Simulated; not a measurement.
**Field-gradient calculation, with input and output: Ga$_{24}$SeN$_{23}$ (charge +1) (part 1 of 4)**

Ga$_{24}$SeN$_{23}$ (defect cell, 48 atoms in the cell, total charge +1), computed with DFT, PBE, dispersion d4, plane waves, PAW, no spin polarisation.

The structure derives from an entry of the Crystallography Open Database.

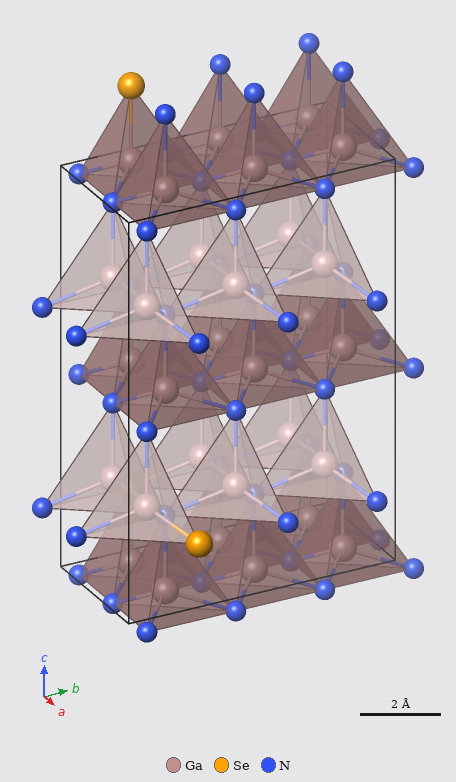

Figure 1. The input geometry (polyhedral view of the cell of the calculation, seen slightly off an axis; polyhedra are completed across the faces of the cell).

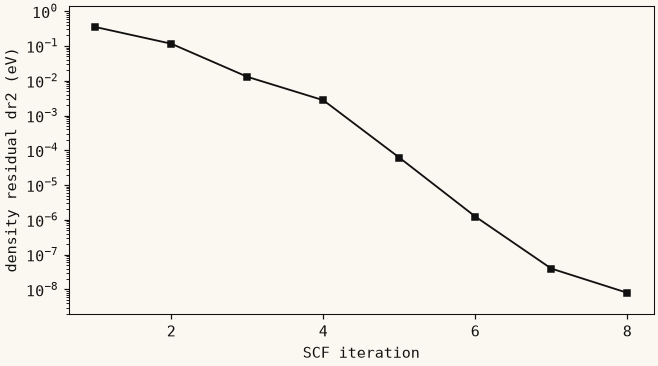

Figure 2. Convergence of the self-consistent field: density residual dr2 against the SCF iteration. The residual falls at every step.

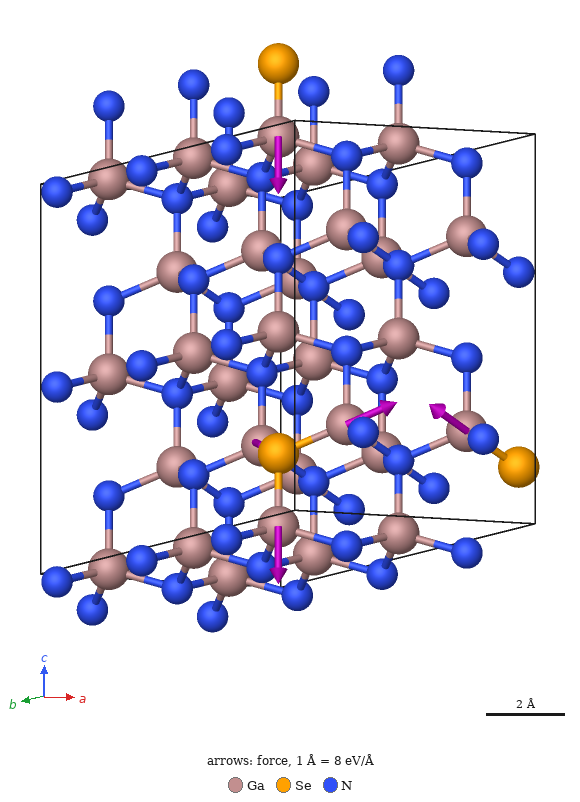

Figure 3. Forces on the atoms as pink arrows (ball-and-stick view of the cell of the calculation, seen at an oblique angle; bonded neighbours outside the cell are drawn too); the smallest are left out. The largest act on Ga1 (12.21 eV/Å); Ga15 (11.66 eV/Å); Ga13, Ga19 (11.62 eV/Å). Atoms are counted from 1 in the order of the input and aren't labelled in the picture. The geometry is not a stationary point of this energy.

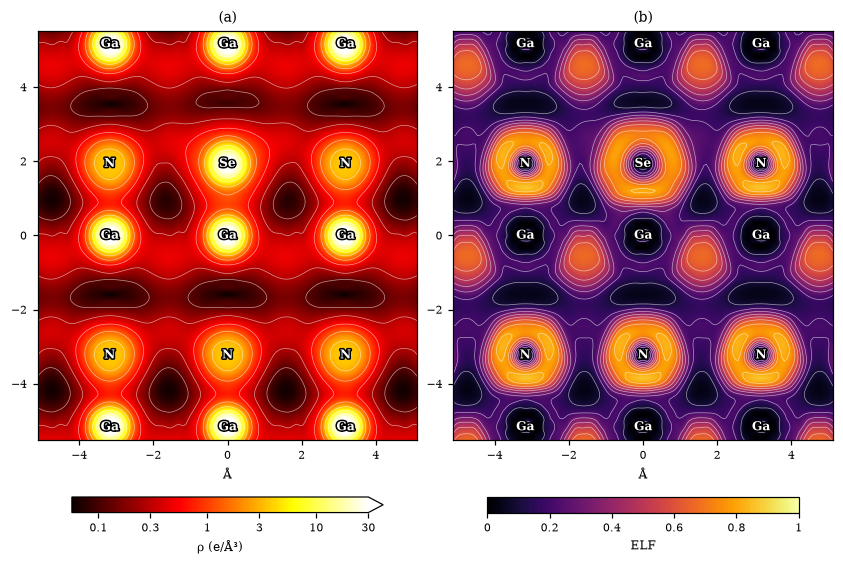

Figure 4. (a) valence charge density (pseudo); (b) electron localisation function on the (100) plane of the calculation cell. Atoms in the plane: Ga, Se and N. Ga–Se (1.94 Å): the density is about 1.2 e/Å³ at the midpoint; the ELF is about 0.70 at the midpoint. Ga–N (1.94 Å): ρ at the midpoint is about 0.78 e/Å³; the ELF is about 0.50 at the midpoint. Away from the nuclei the density in this plane falls to 0.06 e/Å³ at its lowest. The fields are those of the smooth PAW valence density.

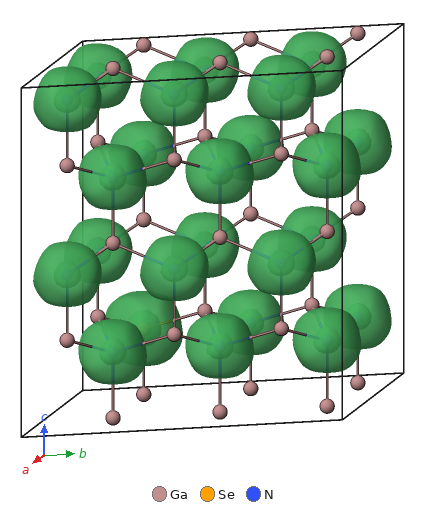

Figure 5. Isosurface of the ELF at 0.6 (green), seen slightly off an axis. Only the valence region is drawn (cores and ρ < 0.01 e/Å³ removed). Sticks mark near contacts. The outline is the calculation cell. Along the contacts the grid gives the following. Ga–Se (1.94 Å): the ELF is about 0.70 at the midpoint. Ga–N (1.94 Å): the ELF is about 0.50 at the midpoint.

The input and output of the run follow.

The input:
```yaml
crystal:
  lattice:
    - [6.36, 0.0, 0.0]
    - [-4.77, 8.261882352, 0.0]
    - [0.0, 0.0, 10.332]
  atoms:
    - { symbol: Ga, position: [0.1666666666, 0.2222222222, 0.0] }
    - { symbol: Ga, position: [0.1666666666, 0.2222222222, 0.5] }
    - { symbol: Ga, position: [0.1666666666, 0.5555555556, 0.0] }
    - { symbol: Ga, position: [0.1666666666, 0.5555555556, 0.5] }
    - { symbol: Ga, position: [0.1666666666, 0.8888888889, 0.0] }
    - { symbol: Ga, position: [0.1666666666, 0.8888888889, 0.5] }
    - { symbol: Ga, position: [0.6666666666, 0.2222222222, 0.0] }
    - { symbol: Ga, position: [0.6666666666, 0.2222222222, 0.5] }
    - { symbol: Ga, position: [0.6666666666, 0.5555555556, 0.0] }
    - { symbol: Ga, position: [0.6666666666, 0.5555555556, 0.5] }
    - { symbol: Ga, position: [0.6666666666, 0.8888888889, 0.0] }
    - { symbol: Ga, position: [0.6666666666, 0.8888888889, 0.5] }
    - { symbol: Ga, position: [0.3333333334, 0.1111111111, 0.25] }
    - { symbol: Ga, position: [0.3333333334, 0.1111111111, 0.75] }
    - { symbol: Ga, position: [0.3333333334, 0.4444444444, 0.25] }
    - { symbol: Ga, position: [0.3333333334, 0.4444444444, 0.75] }
    - { symbol: Ga, position: [0.3333333334, 0.7777777778, 0.25] }
    - { symbol: Ga, position: [0.3333333334, 0.7777777778, 0.75] }
    - { symbol: Ga, position: [0.8333333334, 0.1111111111, 0.25] }
    - { symbol: Ga, position: [0.8333333334, 0.1111111111, 0.75] }
    - { symbol: Ga, position: [0.8333333334, 0.4444444444, 0.25] }
    - { symbol: Ga, position: [0.8333333334, 0.4444444444, 0.75] }
    - { symbol: Ga, position: [0.8333333334, 0.7777777778, 0.25] }
    - { symbol: Ga, position: [0.8333333334, 0.7777777778, 0.75] }
    - { symbol: Se, position: [0.1666666666, 0.2222222222, 0.1875] }
    - { symbol: "N", position: [0.1666666666, 0.2222222222, 0.6875] }
    - { symbol: "N", position: [0.1666666666, 0.5555555556, 0.1875] }
    - { symbol: "N", position: [0.1666666666, 0.5555555556, 0.6875] }
    - { symbol: "N", position: [0.1666666666, 0.8888888889, 0.1875] }
    - { symbol: "N", position: [0.1666666666, 0.8888888889, 0.6875] }
    - { symbol: "N", position: [0.6666666666, 0.2222222222, 0.1875] }
    - { symbol: "N", position: [0.6666666666, 0.2222222222, 0.6875] }
    - { symbol: "N", position: [0.6666666666, 0.5555555556, 0.1875] }
    - { symbol: "N", position: [0.6666666666, 0.5555555556, 0.6875] }
    - { symbol: "N", position: [0.6666666666, 0.8888888889, 0.1875] }
    - { symbol: "N", position: [0.6666666666, 0.8888888889, 0.6875] }
    - { symbol: "N", position: [0.3333333334, 0.1111111111, 0.4375] }
    - { symbol: "N", position: [0.3333333334, 0.1111111111, 0.9375] }
    - { symbol: "N", position: [0.3333333334, 0.4444444444, 0.4375] }
    - { symbol: "N", position: [0.3333333334, 0.4444444444, 0.9375] }
    - { symbol: "N", position: [0.3333333334, 0.7777777778, 0.4375] }
    - { symbol: "N", position: [0.3333333334, 0.7777777778, 0.9375] }
    - { symbol: "N", position: [0.8333333334, 0.1111111111, 0.4375] }
    - { symbol: "N", position: [0.8333333334, 0.1111111111, 0.9375] }
    - { symbol: "N", position: [0.8333333334, 0.4444444444, 0.4375] }
    - { symbol: "N", position: [0.8333333334, 0.4444444444, 0.9375] }
    - { symbol: "N", position: [0.8333333334, 0.7777777778, 0.4375] }
    - { symbol: "N", position: [0.8333333334, 0.7777777778, 0.9375] }
total_charge: 1
kpoints:
  mp_grid: { grid: [4, 3, 2], shift: [0.5, 0.5, 0.5] }
scf:
  occupations: { method: fermi_dirac, width: 0.01 }
  algorithm: direct_min
hamiltonian:
  xc: pbe
  pseudopotentials: { kind: paw }
  dispersion: d4
output:
  forces: true
  stress: true
  populations: true
  efg:
    quadrupole_moments_barn: { Ga: 0.107, "N": 0.02044 }
    contact_densities: true
  write_density: true
  write_potential: true
  elf: true
  volumetric_format: npy
```

Launched with:
```bash
dft run input.yaml --threads 4 --pin off --max-ram 8192MiB --backend cpu --events-out ev --progress --plain --runs-dir out
```

Output:
```
Engine: dft, x86_64-unknown-linux-gnu
Pseudopotentials: kind: paw
Pseudopotential: Ga, paw, valence charge 13, recommended cutoff 420 eV (normal), Ga.paw
Pseudopotential: Se, paw, valence charge 16, recommended cutoff 420 eV (normal), Se.paw
Pseudopotential: N, paw, valence charge 5, recommended cutoff 420 eV (normal), N.paw
Functional definition: PBE
  parameter kappa = 0.804
  parameter beta = 0.06672455060314922
  exchange = pbe_x(kappa = kappa, mu = beta*pi^2/3)
  correlation = pbe_c(beta = beta)
Crystal: 48 atoms, lattice volume = 542.901 Å³
Basis set: ecut = 420 eV, 10583 PW (Γ), exchange–correlation on 90×128×144 points (8 copies of the dense FFT grid, shifted against one another)
Bands: 269, of which v1, the nominal top of the filled ones, is band 221 counted from 1 (220 counted from 0)
Symmetry: 1 space group operations
Space group: P1 (ITA 1), of the structure as read, at distance tolerance 8.2e-5 Å
k-points: 12 of 24 (time reversal used)
Non-local potential: Ga, projectors of the file, l = 0: 2, l = 1: 2, l = 2: 3, l = 3: 1
Non-local potential: Se, projectors of the file, l = 0: 2, l = 1: 2, l = 2: 3, l = 3: 1
Non-local potential: N, projectors of the file, l = 0: 2, l = 1: 2, l = 2: 1
PAW form: soft (Blöchl's): semilocal exchange-correlation on the pseudo side does not see the compensation charge
PAW one-centre angular grid: Ga, 590 points (default); XC on 64 Gauss nodes
PAW one-centre angular grid: Se, 590 points (default); XC on 64 Gauss nodes
PAW one-centre angular grid: N, 110 points (default); XC on 64 Gauss nodes
Initial density: superposition of atomic densities (neutral atoms scaled as one to the charged cell's electrons: chi_scale 0, normalization atom), corrected by the library's trained network
Initial wavefunctions: pseudopotential atomic-orbital guess
Functional: x = pbe(κ = 0.804, μ = 0.2195149727645171), c = pbe(β = 0.06672455060314922)
SCF iter   1: F=—  HF=-105136.766760 eV  |F-HF|=—  |Δ(HF+E_count)|=         —  Δρ=1.02e-2  dr2=3.51e-1  ethr=1.77e-3  ⟨swp⟩=11.7  Hψ=14837  notcnv=3
preconditioner: auto → Resta (q_TF=auto, 2.636 Å⁻¹)  ε∞=4.9  [insulator: Δε(μ)=2.801 eV  Ē_g=16.855 eV  σ=0.010 eV  W_gap=1.00  n_scr=170 (ndim 8)  ℏωp=33.1 eV  f_vac=0.007  D(μ)=0.00/eV (n_scr^D=0)  ε∞_Penn≈4.9]
SCF iter   2: F=—  HF=-105136.707032 eV  |F-HF|=—  |Δ(HF+E_count)|=   5.97e-2  Δρ=6.17e-3  dr2=1.16e-1  ethr=7.93e-5  ⟨swp⟩=7.9  Hψ=11890  notcnv=0  defer=4
SCF iter   3: F=—  HF=-105136.628714 eV  |F-HF|=—  |Δ(HF+E_count)|=   7.83e-2  Δρ=1.16e-3  dr2=1.30e-2  ethr=2.62e-5  ⟨swp⟩=5.8  Hψ=9253  notcnv=0  defer=5
SCF iter   4: F=—  HF=-105136.623111 eV  |F-HF|=—  |Δ(HF+E_count)|=   5.60e-3  Δρ=5.33e-4  dr2=2.76e-3  ethr=2.93e-6  ⟨swp⟩=5.3  Hψ=7919  notcnv=0  defer=11
iter 5 solved again at ethr=1.24e-8 eV; its pass at ethr=6.25e-7 eV (dr2=5.47e-5 eV) is discarded
SCF iter   5: F=—  HF=-105136.622357 eV  |F-HF|=—  |Δ(HF+E_count)|=   7.54e-4  Δρ=9.93e-5  dr2=6.19e-5  ethr=1.24e-8  ⟨swp⟩=5.1  Hψ=17787  notcnv=0  defer=32
SCF iter   6: F=—  HF=-105136.622329 eV  |F-HF|=—  |Δ(HF+E_count)|=   2.81e-5  Δρ=1.15e-5  dr2=1.25e-6  ethr=1.24e-8  ⟨swp⟩=4.2  Hψ=6347  notcnv=0  defer=10
SCF iter   7: F=—  HF=-105136.622328 eV  |F-HF|=—  |Δ(HF+E_count)|=   1.78e-7  Δρ=3.97e-6  dr2=3.99e-8  ethr=2.84e-10  ⟨swp⟩=4.8  Hψ=8717  notcnv=0  defer=13
SCF iter   8: F=-105136.622328 eV  HF=-105136.622328 eV  |F-HF|=1.08e-8  |Δ(HF+E_count)|=   2.07e-8  Δρ=1.01e-6  dr2=8.03e-9  ethr=9.03e-12  ⟨swp⟩=4.8  Hψ=8793  notcnv=0  defer=10
SCF 1 converged in 8 iterations: F = -105136.622328 eV  dr2 = 8.03e-9
  Residual-converged pass: ⟨swp⟩=5.0  Hψ=12100  notcnv=0  max |occ|·‖R‖ = 8.9e-9 eV (tolerance 1.0e-8 eV)  dr2=8.11e-9  dr2_onsite=3.78e-9  max |Δocc| = 0.0e0
  greatest PAW one-centre occupation: 1.000 electrons in one spin orbital (limit 2), on the Se atom at site 24 (counted from 0), in its partial waves of l = 2
SCF converged after 8 iterations
Stability not checked: this state was not tested for a lower state beside it, because a direct minimisation reached the state, and no test of it is asked (direct_minimisation; see scf.lower_state_search)
Free energy (F): -105136.622328 eV
Harris-Foulkes:  -105136.622328 eV  (|F-HF|=1.08e-8)
Internal energy: -105136.622328 eV  (E = F + TS)
E sigma→0 (E₀):  -105136.622328 eV
Fermi energy:    11.670469 eV
--- Per-component energies (eV) ---
  E_band       = -319.410313
  E_kinetic    = 5946.542766
  E_local      = -49148.213635  (includes V_loc(G=0)·N_el)
  E_nonlocal   = 10733.092264
  E_hartree    = 22815.476483
  E_xc         = -3144.942993
  E_vxc        = -3253.663101  (∫ρ·V_xc dr)
  E_paw        = -52655.814877  (= ΣΔE_a)
  E_vpaw       = -10228.135408  (= ΣTr[D̂ρ^β])
  E_aug_tail   = -0.000030  (compensation charges beyond the density's cutoff)
  E_ewald      = -39662.811240
  E_disp       = -19.951067  (pairwise vdW)
  E_smearing   = -0.000000  (= −TS)
  E_closure    = -0.000000  (closes the sum)
  E_deformation_potential = 18.583628  (in the stress; not in F)
  Σ components = -105136.622328   (vs F -105136.622328, Δ=0.00e0)
--- Forces (eV/Å), atoms counted from 1 ---
  atom   1  Ga    -0.00189316     0.03466040   -12.21132160
  atom   2  Ga    -0.00180343     0.03592665     0.63415696
  atom   3  Ga    -0.15252792     0.19279174    -0.44335791
  atom   4  Ga    -0.12811755     0.10119921     0.04950025
  atom   5  Ga     0.05621749    -0.28431939    -0.44118978
  atom   6  Ga    -0.00752227    -0.21639040     0.04695479
  atom   7  Ga     0.00186847     0.13611168    -0.62062946
  atom   8  Ga     0.00175954     0.18260065     0.09872019
  atom   9  Ga     0.15237931     0.19951295    -0.43909436
  atom  10  Ga     0.12806094     0.10487567     0.04567035
  atom  11  Ga    -0.05621308    -0.27845550    -0.43432744
  atom  12  Ga     0.00750078    -0.20746832     0.04149696
  atom  13  Ga     9.38758127    -5.61577785     3.91150828
  atom  14  Ga    -0.00392501    -0.04061204    -0.39101710
  atom  15  Ga     0.00549151    11.00474987     3.86601332
  atom  16  Ga     0.00022449     0.04034183    -0.37031328
  atom  17  Ga     0.02038400     0.02919506     0.16264295
  atom  18  Ga    -0.00078389    -0.00282881    -0.26082309
  atom  19  Ga    -9.38674369    -5.62313589     3.90818825
  atom  20  Ga     0.00401165    -0.04126493    -0.38955317
  atom  21  Ga    -0.00535158     0.31940606     0.21863856
  atom  22  Ga    -0.00015498     0.04193039    -0.27283138
  atom  23  Ga    -0.02047250    -0.12836925     0.17185560
  atom  24  Ga     0.00085631     0.00166347    -0.25566081
  atom  25  Se    -0.00062977     0.02093137     0.33352344
  atom  26  N      0.00044420    -0.00962000     0.11316178
  atom  27  N      0.14440267    -0.22788320     0.14871642
  atom  28  N      0.04074251    -0.04291387     0.14517650
  atom  29  N     -0.07242368     0.26994484     0.14668882
  atom  30  N      0.00165873     0.07772510     0.14498791
  atom  31  N     -0.00093869    -0.10200696     0.17674983
  atom  32  N     -0.00052401    -0.06046481     0.13911099
  atom  33  N     -0.14466877    -0.24246400     0.15188265
  atom  34  N     -0.04083150    -0.04340286     0.14510221
  atom  35  N      0.07295615     0.30105577     0.14733692
  atom  36  N     -0.00175377     0.07894367     0.14477084
  atom  37  N     -0.07933475     0.10121346    -0.27414824
  atom  38  N     -0.13629762     0.13724500     0.46246746
  atom  39  N     -0.00054028    -0.17656882    -0.24737264
  atom  40  N     -0.00072144    -0.24825251     0.43234142
  atom  41  N      0.01543039     0.03696916    -0.04459562
  atom  42  N      0.01826137     0.04261726     0.33709454
  atom  43  N      0.07951305     0.10668388    -0.27280820
  atom  44  N      0.13641182     0.14282078     0.46164047
  atom  45  N      0.00067322    -0.10300187    -0.06751514
  atom  46  N      0.00089524    -0.09555259     0.35949430
  atom  47  N     -0.01537899     0.03038686    -0.04092278
  atom  48  N     -0.01817361     0.01924417     0.33189729
  max |Σ_I F_I| component: 8.25e-6 eV/Å
--- Stress (GPa, compression-positive) ---
       10.390587       0.001228       0.000172
        0.001228      10.364087      -0.004438
        0.000172      -0.004438      12.994614
  P = ⅓ Tr σ = 11.2498 GPa (112.498 kbar)
```
